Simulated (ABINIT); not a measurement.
Rpa calculation of PtS2 (part 1 of 4)

PtS2 (P-3m1, 3 atoms in the cell), computed with Kohn-Sham DFT of a periodic cell, PBE, PseudoDojo NC SR PBE v0.5 stringent, RPA, no spin polarisation (ABINIT 10.8.3).

The structure derives from an entry of the Crystallography Open Database.

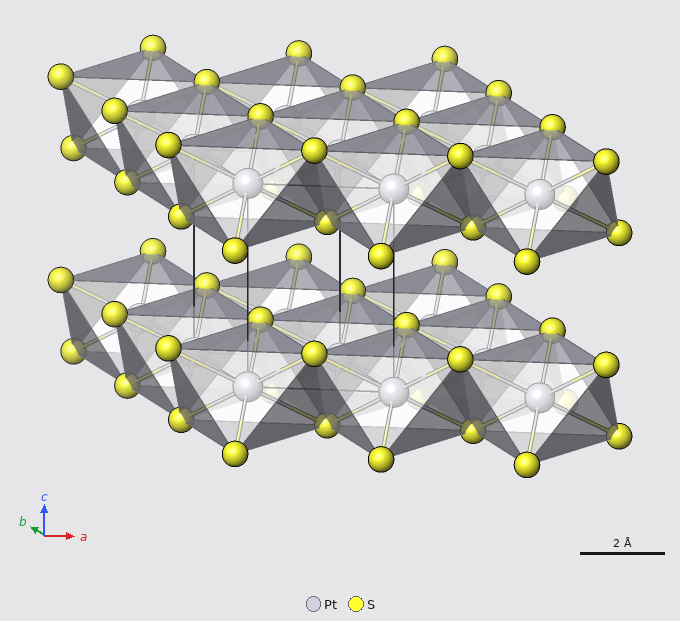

*The structure (polyhedral view of the cell of the calculation, repeated 2 × 2 × 1, seen slightly off an axis; polyhedra are completed across the faces of the cell). An atom can appear more than once, as a periodic image.*

## Input
```
# Datasets
ndtset 5

# Pseudopotentials
pp_dirpath "./"
pseudos "Pt.upf, S.upf"

# Structure
acell 3.5432 3.5432 5.0388 Angstrom
rprim
     1.0000000000     0.0000000000     0.0000000000
    -0.5000000000     0.8660254038     0.0000000000
     0.0000000000     0.0000000000     1.0000000000
ntypat 2
znucl 78 16
natom 3
typat 1 2 2
xred
            0.0            0.0            0.0
            2/3            1/3   0.7730000000
            1/3            2/3   0.2270000000

# Plane-wave basis
ecut 1034.032677 eV

# k points
kptopt 1
ngkpt 4 4 2
nshiftk 1
shiftk 0.0 0.0 0.0
istwfk *1

# Exchange and correlation
ixc 11

# Bands and occupations
occopt 1

# SCF cycle
nstep 80
diemac 6.0

# Output
iomode 3
prteig 0
prtebands 0

# Dataset 1: ground state
nband1 15
tolvrs1 1.0e-12
prtden1 1
prtwf1 0

# Dataset 2: empty bands at fixed density
iscf2 -2
getden2 1
nband2 186
nbdbuf2 16
tolwfr2 1.0e-12
nstep2 120
prtden2 0

# Dataset 3: screening
optdriver3 3
getwfk3 2
nband3 79
ecuteps3 4.8
ecutwfn3 23.0
inclvkb3 2
gwcalctyp3 1
gwrpacorr3 1
nfreqim3 10

# Dataset 4: screening
optdriver4 3
getwfk4 2
nband4 121
ecuteps4 6.4
ecutwfn4 23.0
inclvkb4 2
gwcalctyp4 1
gwrpacorr4 1
nfreqim4 10

# Dataset 5: screening
optdriver5 3
getwfk5 2
nband5 170
ecuteps5 8.0
ecutwfn5 23.0
inclvkb5 2
gwcalctyp5 1
gwrpacorr5 1
nfreqim5 10
```

Hardware: 4 threads of AMD EPYC (Zen 5), 64 GiB of memory available, shared host.

Launch command:
```bash
mpirun --bind-to none -np 4 abinit run.abi > log 2>&1
```

## The program's output
```
.Version 10.8.3 of ABINIT
 DATASET    1 : space group P-3 m 1 (#164); Bravais hP (primitive hexag.)
================================================================================
 Values of the parameters that define the memory need for DATASET  1.
     intxc =       0    ionmov =       0      iscf =       7    lmnmax =       8
     lnmax =       8     mgfft =      54  mpssoang =       4    mqgrid =    3001
     natom =       3  nloc_mem =       1    nspden =       1   nspinor =       1
    nsppol =       1      nsym =      12    n1xccc =    2501    ntypat =       2
    occopt =       1   xclevel =       2
       mpw =        4178          nfft =       86400          nkpt =           8
================================================================================
================================================================================

 DATASET    2 : space group P-3 m 1 (#164); Bravais hP (primitive hexag.)
================================================================================
 Values of the parameters that define the memory need for DATASET  2.
     intxc =       0    ionmov =       0      iscf =      -2    lmnmax =       8
     lnmax =       8     mgfft =      54  mpssoang =       4    mqgrid =    3001
     natom =       3  nloc_mem =       1    nspden =       1   nspinor =       1
    nsppol =       1      nsym =      12    n1xccc =    2501    ntypat =       2
    occopt =       1   xclevel =       2
       mpw =        4178          nfft =       86400          nkpt =           8
================================================================================
================================================================================

 DATASET    3 : space group P-3 m 1 (#164); Bravais hP (primitive hexag.)
================================================================================
 Values of the parameters that define the memory need for DATASET  3.
     intxc =       0    ionmov =       0      iscf =       7    lmnmax =       8
     lnmax =       8     mgfft =      45  mpssoang =       4    mqgrid =    3001
     natom =       3  nloc_mem =       1    nspden =       1   nspinor =       1
    nsppol =       1      nsym =      12    n1xccc =    2501    ntypat =       2
    occopt =       1   xclevel =       2
       mpw =        1964          nfft =       40500          nkpt =           8
================================================================================
================================================================================

 DATASET    4 : space group P-3 m 1 (#164); Bravais hP (primitive hexag.)
================================================================================
 Values of the parameters that define the memory need for DATASET  4.
     intxc =       0    ionmov =       0      iscf =       7    lmnmax =       8
     lnmax =       8     mgfft =      45  mpssoang =       4    mqgrid =    3001
     natom =       3  nloc_mem =       1    nspden =       1   nspinor =       1
    nsppol =       1      nsym =      12    n1xccc =    2501    ntypat =       2
    occopt =       1   xclevel =       2
       mpw =        1964          nfft =       40500          nkpt =           8
================================================================================
================================================================================

 DATASET    5 : space group P-3 m 1 (#164); Bravais hP (primitive hexag.)
================================================================================
 Values of the parameters that define the memory need for DATASET  5.
     intxc =       0    ionmov =       0      iscf =       7    lmnmax =       8
     lnmax =       8     mgfft =      45  mpssoang =       4    mqgrid =    3001
     natom =       3  nloc_mem =       1    nspden =       1   nspinor =       1
    nsppol =       1      nsym =      12    n1xccc =    2501    ntypat =       2
    occopt =       1   xclevel =       2
       mpw =        1964          nfft =       40500          nkpt =           8
================================================================================
================================================================================

--------------------------------------------------------------------------------
------------- Echo of variables that govern the present computation ------------
--------------------------------------------------------------------------------
 -outvars: echo values of preprocessed input variables --------
            acell      6.6956776093E+00  6.6956776093E+00  9.5219520032E+00 Bohr
              amu      1.95080000E+02  3.20660000E+01
           diemac      6.00000000E+00
             ecut1     3.80000000E+01 Hartree
             ecut2     3.80000000E+01 Hartree
             ecut3     2.30000000E+01 Hartree
             ecut4     2.30000000E+01 Hartree
             ecut5     2.30000000E+01 Hartree
          ecuteps1     0.00000000E+00 Hartree
          ecuteps2     0.00000000E+00 Hartree
          ecuteps3     4.80000000E+00 Hartree
          ecuteps4     6.40000000E+00 Hartree
          ecuteps5     8.00000000E+00 Hartree
          ecutwfn1     0.00000000E+00 Hartree
          ecutwfn2     0.00000000E+00 Hartree
          ecutwfn3     2.30000000E+01 Hartree
          ecutwfn4     2.30000000E+01 Hartree
          ecutwfn5     2.30000000E+01 Hartree
           getden1          0
           getden2          1
           getden3          0
           getden4          0
           getden5          0
           getwfk1          0
           getwfk2          0
           getwfk3          2
           getwfk4          2
           getwfk5          2
        gwcalctyp1          0
        gwcalctyp2          0
        gwcalctyp3          1
        gwcalctyp4          1
        gwcalctyp5          1
        gwrpacorr1          0
        gwrpacorr2          0
        gwrpacorr3          1
        gwrpacorr4          1
        gwrpacorr5          1
             iscf1          7
             iscf2         -2
             iscf3          7
             iscf4          7
             iscf5          7
              ixc          11
           jdtset        1    2    3    4    5
         kptrlatt        4    0    0      0    4    0      0    0    2
          kptrlen      1.90439040E+01
            natom           3
            nband1         15
            nband2        186
            nband3         79
            nband4        121
            nband5        170
           nbdbuf1          0
           nbdbuf2         16
           nbdbuf3          0
           nbdbuf4          0
           nbdbuf5          0
           ndtset           5
          nfreqim1         -1
          nfreqim2         -1
          nfreqim3         10
          nfreqim4         10
          nfreqim5         10
            ngfft1         40      40      54
            ngfft2         40      40      54
            ngfft3         30      30      45
            ngfft4         30      30      45
            ngfft5         30      30      45
             nkpt           8
           npweps1          0
           npweps2          0
           npweps3        183
           npweps4        299
           npweps5        427
            nstep1         80
            nstep2        120
            nstep3         80
            nstep4         80
            nstep5         80
             nsym          12
           ntypat           2
        optdriver1          0
        optdriver2          0
        optdriver3          3
        optdriver4          3
        optdriver5          3
           prtden1          1
           prtden2          0
           prtden3          1
           prtden4          1
           prtden5          1
        prtebands           0
           prteig           0
            prtwf1          0
            prtwf2          1
            prtwf3          1
            prtwf4          1
            prtwf5          1
            rprim      1.0000000000E+00  0.0000000000E+00  0.0000000000E+00
                      -5.0000000000E-01  8.6602540380E-01  0.0000000000E+00
                       0.0000000000E+00  0.0000000000E+00  1.0000000000E+00
          spgroup         164
           tolvrs1     1.00000000E-12
           tolvrs2     0.00000000E+00
           tolvrs3     0.00000000E+00
           tolvrs4     0.00000000E+00
           tolvrs5     0.00000000E+00
           tolwfr1     0.00000000E+00
           tolwfr2     1.00000000E-12
           tolwfr3     0.00000000E+00
           tolwfr4     0.00000000E+00
           tolwfr5     0.00000000E+00
            typat      1  2  2
           xangst      0.0000000000E+00  0.0000000000E+00  0.0000000000E+00
                       1.7716000000E+00  1.0228337369E+00  3.8949924000E+00
                      -6.5562370348E-17  2.0456674738E+00  1.1438076000E+00
            xcart      0.0000000000E+00  0.0000000000E+00  0.0000000000E+00
                       3.3478388047E+00  1.9328756351E+00  7.3604688985E+00
                      -1.2389492412E-16  3.8657512702E+00  2.1614831047E+00
             xred      0.0000000000E+00  0.0000000000E+00  0.0000000000E+00
                       6.6666666667E-01  3.3333333333E-01  7.7300000000E-01
                       3.3333333333E-01  6.6666666667E-01  2.2700000000E-01
            znucl       78.00000   16.00000

================================================================================

 chkinp: Checking input parameters for consistency, jdtset=   1.

 chkinp: Checking input parameters for consistency, jdtset=   2.

 chkinp: Checking input parameters for consistency, jdtset=   3.

 chkinp: Checking input parameters for consistency, jdtset=   4.

 chkinp: Checking input parameters for consistency, jdtset=   5.

================================================================================
== DATASET  1 ==================================================================

--- !DatasetInfo
iteration_state: {dtset: 1, }
dimensions: {natom: 3, nkpt: 8, mband: 15, nsppol: 1, nspinor: 1, nspden: 1, mpw: 4178, }
cutoff_energies: {ecut:  38.0, pawecutdg:  -1.0, }
electrons: {nelect:   3.00000000E+01, charge:   0.00000000E+00, occopt:   1.00000000E+00, tsmear:   1.00000000E-02, }
meta: {optdriver: 0, ionmov: 0, optcell: 0, iscf: 7, paral_kgb: 0, }
...

 Exchange-correlation functional for the present dataset will be:
  GGA: Perdew-Burke-Ernzerhof functional - ixc=11
  J.P.Perdew, K.Burke, M.Ernzerhof, PRL 77, 3865 (1996)

 Real(R)+Recip(G) space primitive vectors, cartesian coordinates (Bohr,Bohr^-1):
 R(1)=  6.6956776  0.0000000  0.0000000  G(1)=  0.1493501  0.0862273  0.0000000
 R(2)= -3.3478388  5.7986269  0.0000000  G(2)=  0.0000000  0.1724546  0.0000000
 R(3)=  0.0000000  0.0000000  9.5219520  G(3)=  0.0000000  0.0000000  0.1050205
 Unit cell volume ucvol=  3.6969680E+02 bohr^3
 Angles (23,13,12)=  9.00000000E+01  9.00000000E+01  1.20000000E+02 degrees

 getcut: wavevector=  0.0000  0.0000  0.0000  ngfft=  40  40  54
         ecut(hartree)=     38.000   => boxcut(ratio)=   2.04367

--- Pseudopotential description ------------------------------------------------
- pspini: atom type   1  psp file is ./Pt.upf
  78.00000  18.00000  171031                  znucl, zion, pspdat
12 -101130 3 -1 1374                          pspcod,pspxc,lmax,lloc,mmax
     nproj     2     2     2     2

- pspini: atom type   2  psp file is ./S.upf
  16.00000   6.00000  220131                  znucl, zion, pspdat
12 -101130 2 -1 1148                          pspcod,pspxc,lmax,lloc,mmax
     nproj     2     2     2     0

   1.33870965E+03                                ecore*ucvol(ha*bohr**3)
--------------------------------------------------------------------------------

================================================================================

--- !BeginCycle
iteration_state: {dtset: 1, }
solver: {iscf: 7, nstep: 80, nline: 4, wfoptalg: 0, }
tolerances: {tolvrs: 1.00E-12, }
...

     iter   Etot(hartree)      deltaE(h)  residm     vres2
 ETOT  1  -151.68455096777    -1.517E+02 1.355E-01 4.026E+03
 ETOT  2  -150.87946905073     8.051E-01 2.707E-02 1.419E+04
 ETOT  3  -152.43649059280    -1.557E+00 1.629E-02 1.137E+03
 ETOT  4  -152.61092061668    -1.744E-01 4.721E-02 1.561E+02
 ETOT  5  -152.61982319593    -8.903E-03 5.015E-04 1.186E+02
 ETOT  6  -152.62993617601    -1.011E-02 8.576E-05 3.178E+01
 ETOT  7  -152.63341229292    -3.476E-03 3.609E-05 9.033E-01
 ETOT  8  -152.63353879778    -1.265E-04 4.689E-06 2.070E-01
 ETOT  9  -152.63356699708    -2.820E-05 1.044E-06 2.420E-02
 ETOT 10  -152.63357146206    -4.465E-06 5.272E-07 1.657E-04
 ETOT 11  -152.63357160067    -1.386E-07 5.140E-08 2.651E-04
 ETOT 12  -152.63357164850    -4.783E-08 2.281E-08 1.608E-05
 ETOT 13  -152.63357165467    -6.169E-09 2.972E-09 6.689E-06
 ETOT 14  -152.63357165630    -1.626E-09 1.108E-09 1.866E-07
 ETOT 15  -152.63357165656    -2.608E-10 1.917E-10 1.351E-07
 ETOT 16  -152.63357165662    -6.469E-11 6.168E-11 6.579E-10
 ETOT 17  -152.63357165664    -1.671E-11 1.339E-11 8.984E-09
 ETOT 18  -152.63357165664    -3.524E-12 3.831E-12 1.547E-09
 ETOT 19  -152.63357165664    -2.586E-12 8.375E-13 6.641E-10
 ETOT 20  -152.63357165664     1.222E-12 2.132E-13 7.323E-11
 ETOT 21  -152.63357165665    -4.945E-12 5.783E-14 1.331E-10
 ETOT 22  -152.63357165664     3.610E-12 1.209E-14 1.294E-11
 ETOT 23  -152.63357165664    -7.674E-13 4.576E-15 9.482E-12
 ETOT 24  -152.63357165665    -3.382E-12 6.396E-16 2.715E-15

 At SCF step   24       vres2   =  2.72E-15 < tolvrs=  1.00E-12 =>converged.

 Cartesian components of stress tensor (hartree/bohr^3)
  sigma(1 1)= -4.04160741E-04  sigma(3 2)=  0.00000000E+00
  sigma(2 2)= -4.04160742E-04  sigma(3 1)=  0.00000000E+00
  sigma(3 3)= -3.20665813E-04  sigma(2 1)=  0.00000000E+00

--- !ResultsGS
iteration_state: {dtset: 1, }
comment   : Summary of ground state results
lattice_vectors:
- [  6.6956776,   0.0000000,   0.0000000, ]
- [ -3.3478388,   5.7986269,   0.0000000, ]
- [  0.0000000,   0.0000000,   9.5219520, ]
lattice_lengths: [   6.69568,    6.69568,    9.52195, ]
lattice_angles: [ 90.000,  90.000, 120.000, ] # degrees, (23, 13, 12)
lattice_volume:   3.6969680E+02
convergence: {deltae: -3.382E-12, res2:  2.715E-15, residm:  6.396E-16, diffor: null, }
etotal    :  -1.52633572E+02
entropy   :   0.00000000E+00
fermie    :   2.79637747E-01
cartesian_stress_tensor: # hartree/bohr^3
- [ -4.04160741E-04,   0.00000000E+00,   0.00000000E+00, ]
- [  0.00000000E+00,  -4.04160742E-04,   0.00000000E+00, ]
- [  0.00000000E+00,   0.00000000E+00,  -3.20665813E-04, ]
pressure_GPa:   1.1072E+01
xred      :
- [  0.0000E+00,   0.0000E+00,   0.0000E+00, Pt]
- [  6.6667E-01,   3.3333E-01,   7.7300E-01,  S]
- [  3.3333E-01,   6.6667E-01,   2.2700E-01,  S]
cartesian_forces: # hartree/bohr
- [ -1.07239143E-28,  -6.19145479E-29,  -1.15648232E-18, ]
- [  2.14478285E-28,  -2.47658191E-28,  -2.60264180E-02, ]
- [ -1.07239143E-28,   3.09572739E-28,   2.60264180E-02, ]
force_length_stats: {min:   1.15648232E-18, max:   2.60264180E-02, mean:   1.73509453E-02, }
...
```

Time and hardware: the ABINIT run behind this (3 atoms in its input) took 2.5 min of wall time on 4 MPI ranks of AMD EPYC 9R45 (Zen 5). The machine was shared with other jobs.
